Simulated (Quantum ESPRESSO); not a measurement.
# The K absorption edge of Mg

Magnesium (Mg) (space group P6₃/mmc, No. 194), a = 3.209 Å and c = 5.210 Å. The absorbing Mg atom has 12 Mg at 3.20 to 3.21 Å as nearest neighbours. Quantum ESPRESSO's XSpectra gave the spectrum, with PBE and dipole transitions into the empty bands. One of the 6 atoms of the repeated cell carries a core hole, and the excited electron sits in the lowest empty state. The lines are broadened by a Lorentzian of 0.4 eV half width that widens to 1.75 eV at 25 eV.

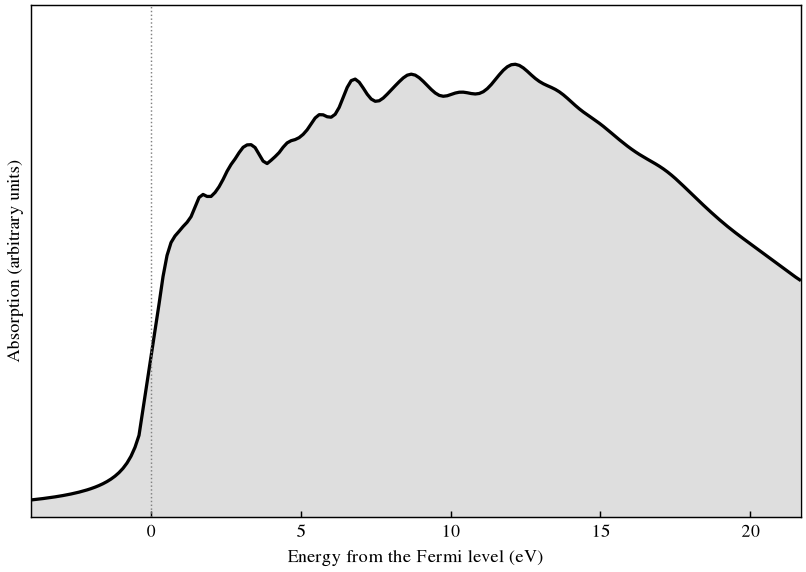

**At what energy does the curve first reach half of its greatest height?** At about 0.3 eV.

**Which states does this edge probe?** The dipole rule lets the 1s electron go into empty p states of the Mg atom alone.

Only 5.6 Å part a hole from its images, so a larger cell could change the shape somewhat.

Unless a measurement is named, the values are calculated.

Wall times of the underlying runs (PBE, Mg, cutoff 40 Ry), all on 4 MPI ranks of Intel Xeon Platinum 8124M at 3.00GHz (Skylake/Cascade Lake), shared host:

| program | run | atoms | k-mesh | core hole | wall time |
| --- | --- | --- | --- | --- | --- |
| Quantum ESPRESSO's pw.x | SCF | 2 | 10×10×5 | – | 3.8 s |
| Quantum ESPRESSO's pw.x | SCF | 6 | 6×6×6 | XCH | 19 s |
| Quantum ESPRESSO's xspectra.x | absorption spectrum | 6 | 7×7×7 | XCH | 6.5 min |

Each time is that of one step. Some steps read the files of earlier runs, which need not all be listed here.

[This study's Quantum ESPRESSO runs used version 7.5.]
